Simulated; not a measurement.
# TiAl: energy landscapes, part 3 of 4

This session takes TiAl and sets out to break the symmetry and see whether a relaxation comes back.

DFT PBEsol, scalar-relativistic, plane waves, PAW. The steps go on from the part before.

## Step 7: The disturbed cell, one point

The input, input.yaml:

```yaml
crystal:
  lattice:
    - [2.7217417655, 0.1661743169, 0.2706268821]
    - [-1.2169597028, 2.3964067909, -0.3062165748]
    - [0.4390307944, -0.3201425825, 4.7997377416]
  atoms:
    - { symbol: Ti, position: [-0.0007684436, 0.0021902506, -0.0004301343] }
    - { symbol: Al, position: [0.3341017769, 0.6644764161, 0.5004301343] }
basis:
  ecutwfc: 420
kpoints:
  mp_grid: { grid: [12, 12, 8] }
hamiltonian:
  xc: pbesol
scf:
  occupations: { method: gaussian, width: 0.15 }
output:
  forces: true
  stress: true
  eigenvalues: true
```

Run with:

```
dft run input.yaml --threads 1 --pin off --max-ram 2560MiB --backend cpu --events-out ev --progress --plain --runs-dir out
```

What it wrote, shortened:

```text
Warning: RAYON_NUM_THREADS=1 ignored (pool sized by the plan → 1); use --threads N
[...]
Pseudopotentials: kind: paw
Pseudopotential: Ti, paw, valence charge 12, recommended cutoff 420 eV (normal), Ti.paw
Pseudopotential: Al, paw, valence charge 3, recommended cutoff 420 eV (normal), Al.paw
Functional definition: PBEsol
[...]
Crystal: 2 atoms, lattice volume = 31.808 Å³
[...]
  atom   1  Ti    -0.83486275     0.27954860     0.60397138
  atom   2  Al     0.83486651    -0.27955107    -0.60404011
[...]
--- Stress (GPa, compression-positive) ---
        8.046981      -4.939198     -10.499509
       -4.939197       2.871937       7.131518
      -10.499499       7.131512       2.624747
  P = ⅓ Tr σ = 4.5146 GPa (45.146 kbar)
--- Band table (eV; the first three rows and the last of 580) ---
  k-point 0: bands = ["-45.0593", "-21.5197", "-21.0502", "-20.9216", "1.7621", "8.5833", "8.9449", "11.6219", "13.2979", "13.8460", "14.1516", "14.7314"]
[...]
```

Run time: 20 s. Hardware: 1 thread of Arm Neoverse V2, shared host; peak memory 0.54 GiB.

## Step 8: Relaxing from there

input.yaml: that of step 7 with these lines changed.

```diff
@@ -20 +20,10 @@
   eigenvalues: true
+  write_density: true
+  write_potential: true
+  elf: true
+  volumetric_format: npy
+relax:
+  adjacent_minimum: "off"
+  f_tol: 0.01
+  max_steps: 80
+  cell: { stress_tol: 0.1 }
```

Run with:

```
dft run input.yaml --threads 1 --pin off --max-ram 2560MiB --backend cpu --events-out ev --progress --plain --runs-dir out
```

What it wrote:

```text
Warning: RAYON_NUM_THREADS=1 ignored (pool sized by the plan → 1); use --threads N
Engine: dft, aarch64-unknown-linux-gnu
Pseudopotentials: kind: paw
Pseudopotential: Ti, paw, valence charge 12, recommended cutoff 420 eV (normal), Ti.paw
Pseudopotential: Al, paw, valence charge 3, recommended cutoff 420 eV (normal), Al.paw
Functional definition: PBEsol
  exchange = pbesol_x
  correlation = pbesol_c
Crystal: 2 atoms, lattice volume = 31.808 Å³
Basis set: ecut = 420 eV, 625 PW (Γ), exchange–correlation on 40×40×72 points (8 copies of the dense FFT grid, shifted against one another)
Bands: 12, of which v1, the nominal top of the filled ones, is band 8 counted from 1 (7 counted from 0)
Symmetry: 1 space group operations
Space group: P1 (ITA 1), of the structure as read, at distance tolerance 3.2e-5 Å
k-points: 580 of 1152 (time reversal used)
Non-local potential: Ti, projectors of the file, l = 0: 3, l = 1: 2, l = 2: 3, l = 3: 1
Non-local potential: Al, projectors of the file, l = 0: 2, l = 1: 2, l = 2: 1
PAW form: soft (Blöchl's): semilocal exchange-correlation on the pseudo side does not see the compensation charge
PAW frozen core: Ti, regenerated for the run's functional, and the local potential with it (the file was generated under x = pbe(κ = 0.804, μ = 0.2195149727645171), c = pbe(β = 0.06672455060314922))
PAW frozen core: Al, regenerated for the run's functional, and the local potential with it (the file was generated under x = pbe(κ = 0.804, μ = 0.2195149727645171), c = pbe(β = 0.06672455060314922))
PAW one-centre angular grid: Ti, 590 points (default); XC on 64 Gauss nodes
PAW one-centre angular grid: Al, 110 points (default); XC on 64 Gauss nodes
Initial density: superposition of atomic densities (neutral atoms: chi_scale 0, normalization atom), corrected by the library's trained network
Initial wavefunctions: pseudopotential atomic-orbital guess
Functional: x = pbesol(κ = 0.804, μ = 0.12345679012345678), c = pbesol(β = 0.046)
SCF iter   1: F=—  HF=-2998.558841 eV  |F-HF|=—  |Δ(HF+E_count)|=         —  Δρ=1.05e-2  dr2=4.95e-2  ethr=1.77e-3  ⟨swp⟩=5.0  Hψ=35129  notcnv=0
preconditioner: auto → none  [metal: Δε(μ)=0.002 eV  Ē_g=5.340 eV  σ=0.150 eV  W_gap=0.01  n_scr=2 (ndim 8)  ℏωp=17.4 eV  f_vac=0.000  D(μ)=1.63/eV (n_scr^D=18)  sad-step TF]
SCF iter   2: F=—  HF=-2998.553620 eV  |F-HF|=—  |Δ(HF+E_count)|=   5.22e-3  Δρ=6.59e-3  dr2=2.39e-2  ethr=3.30e-4  ⟨swp⟩=1.0  Hψ=11600  notcnv=0
SCF iter   3: F=—  HF=-2998.549685 eV  |F-HF|=—  |Δ(HF+E_count)|=   3.94e-3  Δρ=1.14e-3  dr2=9.45e-4  ethr=1.60e-4  ⟨swp⟩=1.9  Hψ=7885  notcnv=0
SCF iter   4: F=—  HF=-2998.549475 eV  |F-HF|=—  |Δ(HF+E_count)|=   2.10e-4  Δρ=3.21e-4  dr2=1.95e-5  ethr=6.30e-6  ⟨swp⟩=2.2  Hψ=9160  notcnv=0
SCF iter   5: F=—  HF=-2998.549485 eV  |F-HF|=—  |Δ(HF+E_count)|=   9.85e-6  Δρ=6.38e-5  dr2=2.71e-6  ethr=1.30e-7  ⟨swp⟩=2.7  Hψ=10726  notcnv=0  defer=7
SCF iter   6: F=—  HF=-2998.549484 eV  |F-HF|=—  |Δ(HF+E_count)|=   4.19e-7  Δρ=2.50e-5  dr2=5.52e-7  ethr=1.81e-8  ⟨swp⟩=2.0  Hψ=8897  notcnv=0  defer=7
SCF iter   7: F=-2998.549484 eV  HF=-2998.549484 eV  |F-HF|=7.34e-9  |Δ(HF+E_count)|=   1.26e-7  Δρ=7.19e-6  dr2=1.56e-8  ethr=6.67e-10  ⟨swp⟩=5.7  Hψ=34668  notcnv=0
SCF 1 converged in 7 iterations: F = -2998.549484 eV  dr2 = 1.56e-8
relax step   1: F+E_penalty+E_count = -2998.54948427 eV  Δ(F+E_penalty+E_count) = +0.000e0 eV  max|allowed force component| = 8.349e-1 eV/Å  Δτ_max = 0.0000 Å  P = +4.515 GPa  Ω = 31.808 Å³  (7 SCF iters, dr2 threshold 1.00e-7 eV, accepted)
Crystal: 2 atoms, lattice volume = 32.079 Å³
Basis set: ecut = 420 eV, 621 PW (Γ), exchange–correlation on 40×40×72 points (8 copies of the dense FFT grid, shifted against one another)
Initial density: handed on by an earlier stage of this run
Initial wavefunctions: those handed on with the density
iter 1 solved again at ethr=1.92e-4 eV; its pass at ethr=3.10e-3 eV (dr2=2.88e-2 eV) is discarded
SCF iter   1: F=—  HF=-2998.847600 eV  |F-HF|=—  |Δ(HF+E_count)|=         —  Δρ=1.07e-2  dr2=2.88e-2  ethr=1.92e-4  ⟨swp⟩=1.0  Hψ=47042  notcnv=0
preconditioner: auto → none  [metal: Δε(μ)=0.007 eV  Ē_g=5.290 eV  σ=0.150 eV  W_gap=0.03  n_scr=2 (ndim 8)  ℏωp=17.3 eV  f_vac=0.000  D(μ)=1.61/eV (n_scr^D=20)]
SCF iter   2: F=—  HF=-2998.841722 eV  |F-HF|=—  |Δ(HF+E_count)|=   5.88e-3  Δρ=4.31e-3  dr2=4.12e-3  ethr=1.92e-4  ⟨swp⟩=2.2  Hψ=9077  notcnv=0
SCF iter   3: F=—  HF=-2998.841555 eV  |F-HF|=—  |Δ(HF+E_count)|=   1.67e-4  Δρ=1.91e-3  dr2=1.30e-3  ethr=2.75e-5  ⟨swp⟩=2.0  Hψ=8873  notcnv=0
SCF iter   4: F=—  HF=-2998.841340 eV  |F-HF|=—  |Δ(HF+E_count)|=   2.15e-4  Δρ=6.10e-4  dr2=3.99e-5  ethr=8.69e-6  ⟨swp⟩=2.0  Hψ=8629  notcnv=0
SCF iter   5: F=—  HF=-2998.841349 eV  |F-HF|=—  |Δ(HF+E_count)|=   9.21e-6  Δρ=9.44e-5  dr2=7.45e-7  ethr=2.66e-7  ⟨swp⟩=2.0  Hψ=9783  notcnv=0
SCF iter   6: F=-2998.841349 eV  HF=-2998.841349 eV  |F-HF|=1.00e-8  |Δ(HF+E_count)|=   4.56e-7  Δρ=1.28e-5  dr2=3.13e-8  ethr=1.33e-9  ⟨swp⟩=8.6  Hψ=46271  notcnv=0
SCF 2 converged in 6 iterations: F = -2998.841349 eV  dr2 = 3.13e-8
relax step   2: F+E_penalty+E_count = -2998.84134921 eV  Δ(F+E_penalty+E_count) = -2.919e-1 eV  max|allowed force component| = 2.390e-1 eV/Å  Δτ_max = 0.0953 Å  P = +1.481 GPa  Ω = 32.079 Å³  energy of the carried Pulay correction = -5.954e-5 eV  (6 SCF iters, dr2 threshold 2.00e-7 eV, accepted)
Crystal: 2 atoms, lattice volume = 31.953 Å³
Basis set: ecut = 420 eV, 631 PW (Γ), exchange–correlation on 40×40×72 points (8 copies of the dense FFT grid, shifted against one another)
iter 1 solved again at ethr=1.22e-4 eV; its pass at ethr=3.10e-3 eV (dr2=1.83e-2 eV) is discarded
SCF iter   1: F=—  HF=-2998.932341 eV  |F-HF|=—  |Δ(HF+E_count)|=         —  Δρ=7.81e-3  dr2=1.83e-2  ethr=1.22e-4  ⟨swp⟩=1.0  Hψ=47777  notcnv=0
preconditioner: auto → none  [metal: Δε(μ)=0.001 eV  Ē_g=5.292 eV  σ=0.150 eV  W_gap=0.00  n_scr=2 (ndim 8)  ℏωp=17.4 eV  f_vac=0.000  D(μ)=1.78/eV (n_scr^D=22)]
SCF iter   2: F=—  HF=-2998.928473 eV  |F-HF|=—  |Δ(HF+E_count)|=   3.87e-3  Δρ=3.35e-3  dr2=2.80e-3  ethr=1.22e-4  ⟨swp⟩=2.0  Hψ=8672  notcnv=0
SCF iter   3: F=—  HF=-2998.928070 eV  |F-HF|=—  |Δ(HF+E_count)|=   4.02e-4  Δρ=1.67e-3  dr2=5.86e-4  ethr=1.87e-5  ⟨swp⟩=2.0  Hψ=8809  notcnv=0
SCF iter   4: F=—  HF=-2998.928003 eV  |F-HF|=—  |Δ(HF+E_count)|=   6.68e-5  Δρ=4.46e-4  dr2=2.02e-5  ethr=3.91e-6  ⟨swp⟩=2.0  Hψ=8545  notcnv=0
SCF iter   5: F=—  HF=-2998.928009 eV  |F-HF|=—  |Δ(HF+E_count)|=   5.73e-6  Δρ=5.73e-5  dr2=6.89e-7  ethr=1.35e-7  ⟨swp⟩=2.1  Hψ=11382  notcnv=0
SCF iter   6: F=-2998.928009 eV  HF=-2998.928009 eV  |F-HF|=3.31e-9  |Δ(HF+E_count)|=   9.14e-9  Δρ=1.48e-5  dr2=3.15e-8  ethr=1.33e-9  ⟨swp⟩=9.2  Hψ=47291  notcnv=0
SCF 3 converged in 6 iterations: F = -2998.928009 eV  dr2 = 3.15e-8
relax step   3: F+E_penalty+E_count = -2998.92800914 eV  Δ(F+E_penalty+E_count) = -8.666e-2 eV  max|allowed force component| = 1.437e-1 eV/Å  Δτ_max = 0.0660 Å  P = +1.462 GPa  Ω = 31.953 Å³  energy of the carried Pulay correction = -3.192e-5 eV  (6 SCF iters, dr2 threshold 2.00e-7 eV, accepted)
[... from here on, the SCF cycles and remarks between the steps are left out ...]
relax step   4: F+E_penalty+E_count = -2998.95099900 eV  Δ(F+E_penalty+E_count) = -2.299e-2 eV  max|allowed force component| = 4.118e-2 eV/Å  Δτ_max = 0.0300 Å  P = -1.289 GPa  Ω = 32.494 Å³  energy of the carried Pulay correction = -1.500e-4 eV  (6 SCF iters, dr2 threshold 2.00e-7 eV, accepted)
relax step   5: F+E_penalty+E_count = -2998.96431925 eV  Δ(F+E_penalty+E_count) = -1.332e-2 eV  max|allowed force component| = 7.034e-2 eV/Å  Δτ_max = 0.0473 Å  P = -0.527 GPa  Ω = 32.120 Å³  energy of the carried Pulay correction = -6.861e-5 eV  (6 SCF iters, dr2 threshold 2.00e-7 eV, accepted)
relax step   6: F+E_penalty+E_count = -2999.01566806 eV  Δ(F+E_penalty+E_count) = -5.135e-2 eV  max|allowed force component| = 1.557e-1 eV/Å  Δτ_max = 0.0619 Å  P = -0.792 GPa  Ω = 31.917 Å³  energy of the carried Pulay correction = -2.406e-5 eV  (6 SCF iters, dr2 threshold 2.00e-7 eV, accepted)
relax step   7: F+E_penalty+E_count = -2999.10273092 eV  Δ(F+E_penalty+E_count) = -8.706e-2 eV  max|allowed force component| = 1.422e-1 eV/Å  Δτ_max = 0.0723 Å  P = -0.399 GPa  Ω = 31.577 Å³  energy of the carried Pulay correction = +5.123e-5 eV  (6 SCF iters, dr2 threshold 2.00e-7 eV, accepted)
relax step   8: F+E_penalty+E_count = -2999.16895353 eV  Δ(F+E_penalty+E_count) = -6.622e-2 eV  max|allowed force component| = 1.285e-1 eV/Å  Δτ_max = 0.0228 Å  P = -0.110 GPa  Ω = 31.278 Å³  energy of the carried Pulay correction = +1.181e-4 eV  (6 SCF iters, dr2 threshold 2.00e-7 eV, accepted)
relax step   9: F+E_penalty+E_count = -2999.18323896 eV  Δ(F+E_penalty+E_count) = -1.429e-2 eV  max|allowed force component| = 4.443e-2 eV/Å  Δτ_max = 0.0157 Å  P = -0.206 GPa  Ω = 31.105 Å³  energy of the carried Pulay correction = +1.570e-4 eV  (6 SCF iters, dr2 threshold 2.00e-7 eV, accepted)
relax step  10: F+E_penalty+E_count = -2999.19357517 eV  Δ(F+E_penalty+E_count) = -1.034e-2 eV  max|allowed force component| = 3.284e-3 eV/Å  Δτ_max = 0.0045 Å  P = -0.000 GPa  Ω = 31.025 Å³  energy of the carried Pulay correction = +1.751e-4 eV  (6 SCF iters, dr2 threshold 2.00e-7 eV, accepted)
relax step  11: F+E_penalty+E_count = -2999.19358982 eV  Δ(F+E_penalty+E_count) = -1.465e-5 eV  max|allowed force component| = 2.671e-4 eV/Å  Δτ_max = 0.0004 Å  P = -0.006 GPa  Ω = 31.028 Å³  energy of the carried Pulay correction = +1.744e-4 eV  (6 SCF iters, accepted)
relax step  12: F+E_penalty+E_count = -2999.24766673 eV  Δ(F+E_penalty+E_count) = -5.408e-2 eV  max|allowed force component| = 2.678e-4 eV/Å  Δτ_max = 0.0000 Å  P = +2.065 GPa  Ω = 31.028 Å³  stress off target by 5.59e0 GPa  SCF on the basis re-selected at this cell (its energy is not comparable with the rows above)  (6 SCF iters)
relax step  13: F+E_penalty+E_count = -2999.27275044 eV  Δ(F+E_penalty+E_count) = -2.508e-2 eV  max|allowed force component| = 9.133e-4 eV/Å  Δτ_max = 0.0001 Å  P = +1.232 GPa  Ω = 31.231 Å³  energy of the carried Pulay correction = -4.122e-5 eV  (6 SCF iters, dr2 threshold 2.00e-7 eV, accepted)
relax step  14: F+E_penalty+E_count = -2999.27713277 eV  Δ(F+E_penalty+E_count) = -4.382e-3 eV  max|allowed force component| = 3.549e-3 eV/Å  Δτ_max = 0.0005 Å  P = -0.278 GPa  Ω = 31.618 Å³  energy of the carried Pulay correction = -1.297e-4 eV  (6 SCF iters, dr2 threshold 2.00e-7 eV, accepted)
relax step  15: F+E_penalty+E_count = -2999.27726539 eV  Δ(F+E_penalty+E_count) = -1.326e-4 eV  max|allowed force component| = 1.189e-4 eV/Å  Δτ_max = 0.0006 Å  P = -0.013 GPa  Ω = 31.548 Å³  energy of the carried Pulay correction = -1.128e-4 eV  (6 SCF iters, dr2 threshold 2.00e-7 eV, accepted)
Basis set: ecut = 420 eV, 617 PW (Γ), exchange–correlation on 40×40×54 points (8 copies of the dense FFT grid, shifted against one another)
iter 1 solved again at ethr=6.11e-9 eV; its pass at ethr=3.10e-3 eV (dr2=9.17e-7 eV) is discarded
SCF iter   1: F=—  HF=-2999.277781 eV  |F-HF|=—  |Δ(HF+E_count)|=         —  Δρ=2.12e-4  dr2=5.23e-7  ethr=6.11e-9  ⟨swp⟩=2.9  Hψ=55212  notcnv=0
SCF iter   2: F=—  HF=-2999.277832 eV  |F-HF|=—  |Δ(HF+E_count)|=   5.04e-5  Δρ=1.06e-4  dr2=1.24e-7  ethr=3.49e-9  ⟨swp⟩=2.8  Hψ=9605  notcnv=0
SCF iter   3: F=—  HF=-2999.277831 eV  |F-HF|=—  |Δ(HF+E_count)|=   5.05e-7  Δρ=6.12e-6  dr2=3.16e-9  ethr=8.26e-10  ⟨swp⟩=2.4  Hψ=10391  notcnv=0
SCF iter   4: F=—  HF=-2999.277831 eV  |F-HF|=—  |Δ(HF+E_count)|=   2.05e-9  Δρ=1.02e-6  dr2=1.55e-10  ethr=2.11e-11  ⟨swp⟩=2.8  Hψ=11114  notcnv=0
iter 5 did not close the SCF: its close was put off for the readings that it lacked (scf_convergence_deferred on its scf_iter line)
SCF iter   5: F=-2999.277831 eV  HF=-2999.277831 eV  |F-HF|=4.55e-13  |Δ(HF+E_count)|=  7.73e-12  Δρ=2.09e-7  dr2=4.38e-12  ethr=1.04e-12  ⟨swp⟩=2.1  Hψ=8841  notcnv=0
SCF iter   6: F=-2999.277831 eV  HF=-2999.277831 eV  |F-HF|=4.55e-13  |Δ(HF+E_count)|=  9.09e-13  Δρ=2.45e-8  dr2=2.00e-13  ethr=1.00e-12  ⟨swp⟩=3.1  Hψ=24463  notcnv=0
SCF 16 converged in 6 iterations: F = -2999.277831 eV  dr2 = 2.00e-13
relax step  16: F+E_penalty+E_count = -2999.27783140 eV  Δ(F+E_penalty+E_count) = -5.660e-4 eV  max|allowed force component| = 1.191e-4 eV/Å  Δτ_max = 0.0000 Å  P = +0.026 GPa  Ω = 31.548 Å³  stress off target by 8.48e-2 GPa  SCF on the basis re-selected at this cell (its energy is not comparable with the rows above)  (6 SCF iters)
basis re-selected at this cell: Δ(F+E_penalty+E_count) = -5.660e-4 eV, ΔP = +0.040 GPa vs the last step (what re-selecting the basis moved, of the pressure what is left beyond the Pulay correction that the steps carried, after the strain that the cell walked since its last selection, with what the two solves' SCF thresholds leave and, on support functions, any second-order correction that the steps lacked; it is no measure of the basis error at this ecutwfc). The dense FFT grid was sized anew with the basis: this SCF ran on 20×20×27 points, the steps before it on 20×20×30, so part of this shift can come from that change (see relax.cell in the input reference). This SCF's stress stands 8.48e-2 GPa from its target on what of the cell is left free (relax.cell.stress_tol is 1.00e-1 GPa) and its largest allowed force component is 1.19e-4 eV/Å (relax.f_tol is 1.00e-2 eV/Å): within both
SCF converged after 6 iterations
Free energy (F): -2999.277831 eV
Harris-Foulkes:  -2999.277831 eV  (|F-HF|=4.55e-13)
Internal energy: -2999.258943 eV  (E = F + TS)
E sigma→0 (E₀):  -2999.268387 eV
Entropy (-TS):   -0.018889 eV (-9.444 meV/atom)
Fermi energy:    11.237652 eV
--- Per-component energies (eV) ---
  E_band       = -159.285047
  E_kinetic    = 297.389196
  E_local      = -1063.688091  (includes V_loc(G=0)·N_el)
  E_nonlocal   = 20.561473
  E_hartree    = 456.622788
  E_xc         = -136.993521
  E_vxc        = -151.821751  (∫ρ·V_xc dr)
  E_paw        = -1477.922888  (= ΣΔE_a)
  E_vpaw       = -174.971563  (= ΣTr[D̂ρ^β])
  E_aug_tail   = 0.000117  (compensation charges beyond the density's cutoff)
  E_ewald      = -1095.386539
  E_core_change = 0.158523  (= ΣΔE_core)
  E_smearing   = -0.018889  (= −TS)
  E_closure    = 0.000000  (closes the sum)
  Σ components = -2999.277831   (vs F -2999.277831, Δ=0.00e0)
--- Forces (eV/Å), atoms counted from 1 ---
  atom   1  Ti    -0.00009201     0.00011916     0.00000356
  atom   2  Al     0.00009163    -0.00011895    -0.00000338
  max |Σ_I F_I| component: 3.75e-7 eV/Å
--- Stress (GPa, compression-positive) ---
        0.016612       0.033941      -0.001551
        0.033941       0.067904       0.002383
       -0.001551       0.002383      -0.005268
  P = ⅓ Tr σ = 0.0264 GPa (0.264 kbar)
--- Band table (eV; the first three rows and the last of 580) ---
  k-point 0: bands = ["-45.0646", "-21.5704", "-21.1124", "-21.1120", "2.1034", "9.3102", "10.3633", "10.9406", "13.4749", "13.4784", "14.6403", "17.6482"]
  k-point 1: bands = ["-45.0645", "-21.5734", "-21.1124", "-21.1119", "2.2508", "8.7230", "10.3881", "11.2058", "13.4153", "13.4190", "14.6424", "18.1087"]
  k-point 2: bands = ["-45.0642", "-21.5806", "-21.1121", "-21.1117", "2.6702", "7.5906", "10.4496", "11.5642", "13.2802", "13.2841", "14.6475", "19.2027"]
  k-point 579: bands = ["-44.9342", "-21.5619", "-21.5612", "-21.4580", "8.6216", "8.9200", "8.9294", "13.1885", "13.4468", "13.9575", "15.5065", "15.5244"]
--- Relaxed structure (14 steps of the walk, 14 accepted, 2 SCFs on fresh bases) ---
  F+E_penalty+E_count = -2999.27783140 eV   max|allowed force component| = 1.191e-4 eV/Å   (the final SCF, on the basis selected at the relaxed cell)
  cell:  # Å, volume = 31.5484 Å³
    - [2.701396712991064, 0.7293081414989948, 0.015594293823784383]
    - [-0.7319478814888037, 2.7005305912661823, -0.004186192908463338]
    - [-0.023190382025868206, -0.0001273382223807018, 4.029539330511671]
  atoms:
    - { symbol: Ti, position: [-0.08333113764100805, 0.08332805989431206, -6.673953730824576e-8] }
    - { symbol: Al, position: [0.4166644709410081, 0.5833386068056882, 0.5000000667395375] }
```

It took 7.2 min on 1 thread of Arm Neoverse V2, shared host; peak memory 0.58 GiB.

Step by step:

```csv
step,E - E(step 1) (eV/cell),largest force component (eV/Å),pressure (GPa),volume (Å³)
1,0.0000,0.8349,4.51,31.81
2,-0.2919,0.2390,1.48,32.08
3,-0.3785,0.1437,1.46,31.95
4,-0.4015,0.0412,-1.29,32.49
5,-0.4148,0.0703,-0.53,32.12
6,-0.4662,0.1557,-0.79,31.92
7,-0.5532,0.1422,-0.40,31.58
8,-0.6195,0.1285,-0.11,31.28
9,-0.6338,0.0444,-0.21,31.11
10,-0.6441,0.0033,0.00,31.03
11,-0.6441,0.0003,-0.01,31.03
12,-0.6982,0.0003,2.07,31.03
13,-0.7233,0.0009,1.23,31.23
14,-0.7276,0.0035,-0.28,31.62
15,-0.7278,0.0001,-0.01,31.55
16,-0.7283,0.0001,0.03,31.55
```

Step 1 is the start. Steps 12, 16 each repeat the geometry before them on a plane-wave basis chosen anew, so the energy can jump there without any move.

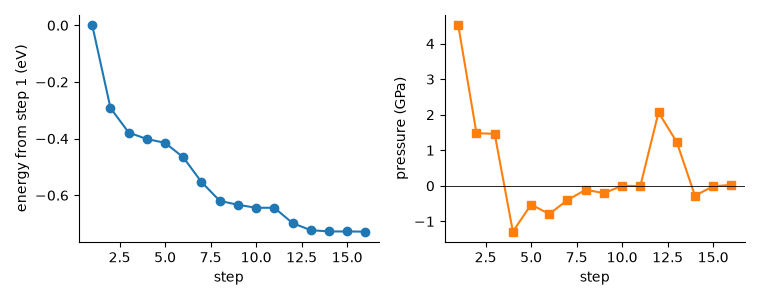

Energy and pressure along the relaxation.

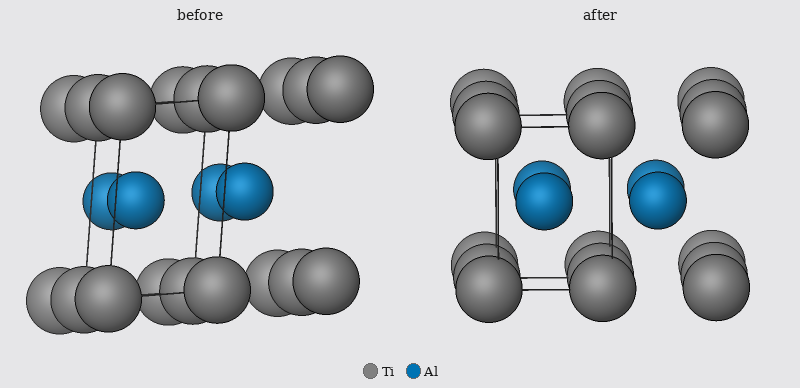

The structure before (left) and after (right) the relaxation, drawn at the same scale.

|  | before | after | change |
| --- | --- | --- | --- |
| a (Å) | 2.740 | 2.798 | +2.1 % |
| b (Å) | 2.705 | 2.798 | +3.4 % |
| c (Å) | 4.830 | 4.030 | -16.6 % |
| α (°) | 102.24 | 90.00 | -12.0 % |
| β (°) | 79.37 | 90.00 | +13.4 % |
| γ (°) | 113.85 | 90.06 | -20.9 % |
| volume (Å³/atom) | 15.90 | 15.77 | -0.8 % |
| shortest distance (Å) | 2.533 | 2.798 | +10.4 % |
| space group (0.01 Å) | P1 | P4/mmm | changed |

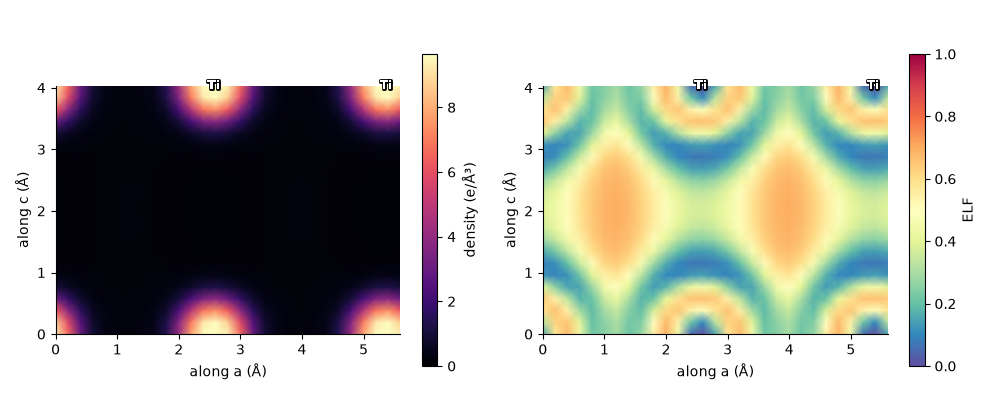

Density (left) and ELF (right) in a lattice plane of the grid's cell (edges 2.80 and 4.03 Å, at 0.083 of the third edge), which holds Ti. Only atoms in the plane are labelled. Both are smooth fields of the valence electrons: close to the nuclei they are not physical.

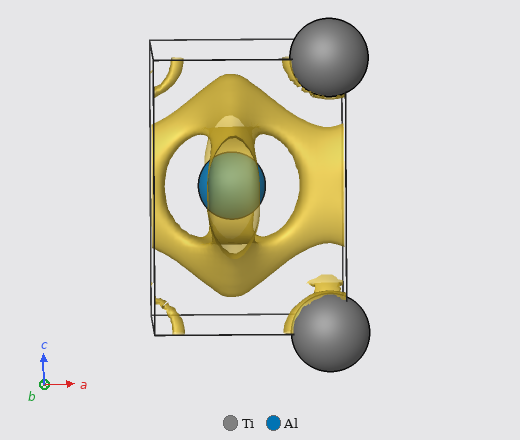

Surface of ELF = 0.64, drawn in one cell.

Outside the cores ELF peaks at 0.77 beside Al, off the lines to its neighbours, 1.1 Å from Al; 0.70 on the Al–Al line, 1.4 Å from Al.

[end of part 3 of 4]
